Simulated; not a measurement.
## HfS2: optical spectrum from first principles: ground state and bands

DFT, LDA, plane-wave PAW, default files, scalar-relativistic, ground state.

The self-consistent density comes first; it also tells whether there is a gap, which decides the occupations and the need for a Drude term.

Input file input.yaml:

```yaml
crystal:
  lattice:
    - [3.63966418, 0.0, 0.0]
    - [-1.81983209, 3.1520416411, 0.0]
    - [0.0, 0.0, 6.05556247]
  atoms:
    - { symbol: Hf, position: [0.0, 0.0, 0.0] }
    - { symbol: S, position: [0.3333333333, 0.6666666667, 0.23604795] }
    - { symbol: S, position: [0.6666666667, 0.3333333333, 0.76395205] }
kpoints:
  mp_grid: { grid: [8, 8, 4] }
  band_path:
    path:
      - [[0.0, 0.0, 0.0], [0.5, 0.0, 0.0], [0.33333333, 0.33333333, 0.0], [0.0, 0.0, 0.0], [0.0, 0.0, 0.5], [0.5, 0.0, 0.5], [0.33333333, 0.33333333, 0.5], [0.0, 0.0, 0.5]]
      - [[0.5, 0.0, 0.5], [0.5, 0.0, 0.0]]
      - [[0.33333333, 0.33333333, 0.0], [0.33333333, 0.33333333, 0.5]]
    npoints: 5
scf:
  occupations: { method: fermi_dirac, width: 0.05 }
  n_extra_bands: 7
hamiltonian:
  xc: lda
  pseudopotentials: { kind: paw }
output:
  forces: true
  stress: true
  populations: true
  write_bands: true
```

Run with:

```bash
> dft run input.yaml --threads 4 --pin off --max-ram 8192MiB --backend cpu --events-out ev --progress --plain --runs-dir out
```

Q: Predict the electronic bands.

The 38 valence electrons fill 19 bands exactly, which allows a gap.

Numbers from this step:

- volume: 69.47 Å³
- gap on the path: 1.017 eV
- least direct gap on the path: 1.828 eV

Electronic bands along the path, in eV, zero at the Fermi level; v1 is the highest filled band, c1 the lowest empty one:

| point | v4 | v3 | v2 | v1 | c1 | c2 | c3 | c4 |
| --- | --- | --- | --- | --- | --- | --- | --- | --- |
| Γ | -3.32 | -0.59 | -0.55 | -0.55 | 1.33 | 1.33 | 2.00 | 4.66 |
| M | -3.00 | -2.97 | -2.31 | -1.76 | 0.65 | 3.35 | 3.35 | 5.62 |
| K | -4.03 | -2.58 | -2.58 | -2.17 | 1.91 | 3.07 | 3.07 | 5.04 |
| Γ | -3.32 | -0.59 | -0.55 | -0.55 | 1.33 | 1.33 | 2.00 | 4.66 |
| A | -3.29 | -2.20 | -0.64 | -0.64 | 1.30 | 1.30 | 2.25 | 5.29 |
| L | -3.11 | -2.85 | -1.58 | -1.43 | 0.50 | 3.34 | 3.39 | 5.11 |
| H | -4.18 | -2.59 | -2.30 | -2.30 | 2.08 | 2.76 | 2.76 | 5.58 |
| A | -3.29 | -2.20 | -0.64 | -0.64 | 1.30 | 1.30 | 2.25 | 5.29 |
| jump to L | -3.11 | -2.85 | -1.58 | -1.43 | 0.50 | 3.34 | 3.39 | 5.11 |
| M | -3.00 | -2.97 | -2.31 | -1.76 | 0.65 | 3.35 | 3.35 | 5.62 |
| jump to K | -4.03 | -2.58 | -2.58 | -2.17 | 1.91 | 3.07 | 3.07 | 5.04 |
| H | -4.18 | -2.59 | -2.30 | -2.30 | 2.08 | 2.76 | 2.76 | 5.58 |

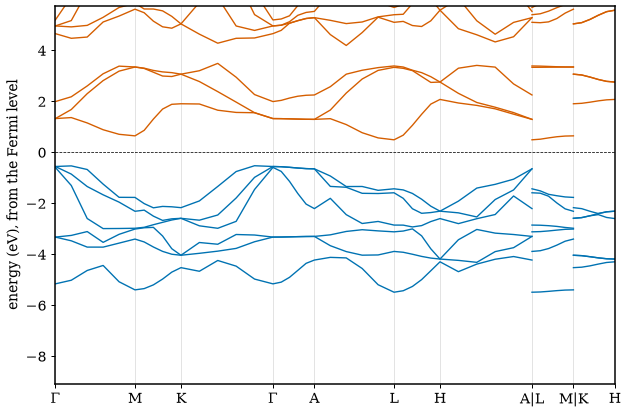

Electronic bands along the path; lines of filled and empty bands in two colours.

Run time: 3.5 s on 4 threads of Intel Xeon at 2.50GHz (Skylake/Cascade Lake), shared host (SCF and bands, LDA, HfS2, 3 atoms, k-mesh 8×8×4, cutoff 420 eV).

[Logs are printed without paths, hosts, clocks, repeated set-up lines and the standing remarks that a program may print on its own settings, such as how far it seeks lower states.]

[Hosts, paths, dates, database ids (printed as entryN), source tags and the programs' standing remarks are cut or masked in the printed files.]
